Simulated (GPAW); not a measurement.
# How Be₂C absorbs light

Be₂C (space group Fm3̄m, No. 225), with a = 4.330 Å. The run used PBE in GPAW, in the random-phase approximation with local fields, on a mesh of 17 × 17 × 17 k-points, with Lorentzian lines of 0.30 eV full width, widened afterwards by a Gaussian of 0.44 eV to dampen the ripples of the k-mesh. The curve follows from the dielectric function.

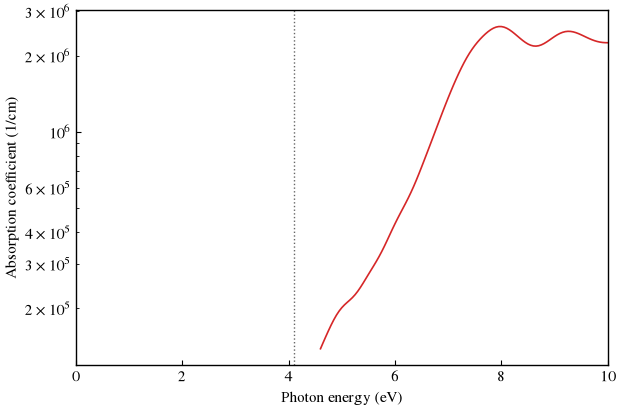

The dotted line marks the smallest vertical gap on the mesh, 4.11 eV. The absorption curve is drawn from 4.6 eV on, since nearer the gap the width of the lines shapes it. At 5.5 eV the coefficient is 270000 per cm, so the intensity falls to 1/e within 36.8 nm.

Small bumps, above all near the onset, can be left over from the k-mesh. The attraction between electron and hole is left out; it would move strength to lower energies. The smallest gap of all, 1.20 eV on the mesh, is indirect; the weak absorption that sets in there needs phonons and is missing here. PBE as a rule gives too small gaps, so direct absorption probably starts at a higher energy in the real crystal.

Values given without a source come from calculations.

Measured cost of this study's runs, whether or not they are used above (GPAW, PBE, Be2C, 3 atoms, cutoff 500 eV), all on 1 thread of Arm Neoverse V2, shared host:

| run | k-mesh | local-field cutoff | wall time |
| --- | --- | --- | --- |
| SCF | 9×9×9 | – | 3.4 s |
| states at fixed density | 17×17×17 | – | 27 s |
| dielectric function | 17×17×17 | 50 eV | 4.3 s |

Each time is that of one step. Some steps read the files of earlier runs, which need not all be listed here.
